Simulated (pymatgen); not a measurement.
# CoSbS seen with X-rays and with neutrons

CoSbS, orthorhombic, space group Pmn2₁ (No. 31), a = 3.608 Å, b = 4.873 Å and c = 5.852 Å. The two patterns below are simulations from the same structure, for Cu Kα radiation (1.5418 Å) and neutrons of 1 Å (without magnetic scattering). The axis d doesn’t depend on the wavelength, so lines of the same planes stand at the same place.

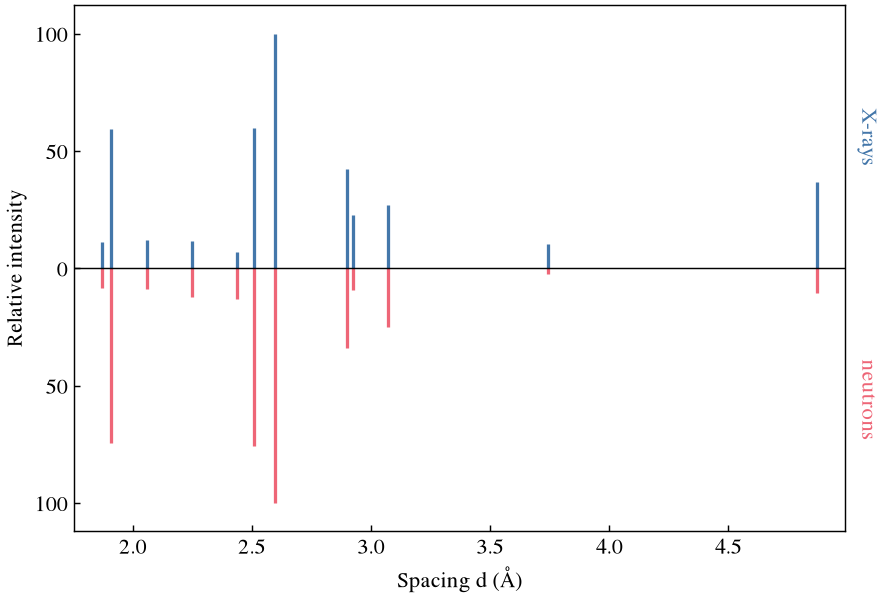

(111), at d = 2.598 Å, is the strongest line with both in the range shown. (010) goes from 37 % with X-rays to 10 % with neutrons. X-rays scatter from electrons, so Sb with 51 of them outweighs S with 16, and the atoms' scattering falls off towards small d. Neutrons scatter from nuclei, without such a fall-off, and with scattering lengths that have nothing to do with the number of electrons: 5.6 fm for Sb, 2.5 fm for Co and 2.8 fm for S. The X-ray pattern was computed with the atoms at rest, the neutron pattern with B factors of 0.3 to 0.4 Å². Both patterns are scaled to their strongest line in the range shown; lines under about 1 % are missing.

Run times and hardware (pymatgen, CoSbS), all on 1 thread of Intel Xeon Platinum 8259CL at 2.50GHz (Skylake/Cascade Lake), shared host:

| run | wall time |
| --- | --- |
| X-ray powder pattern | 1.8 s |
| neutron powder pattern | 2 s |
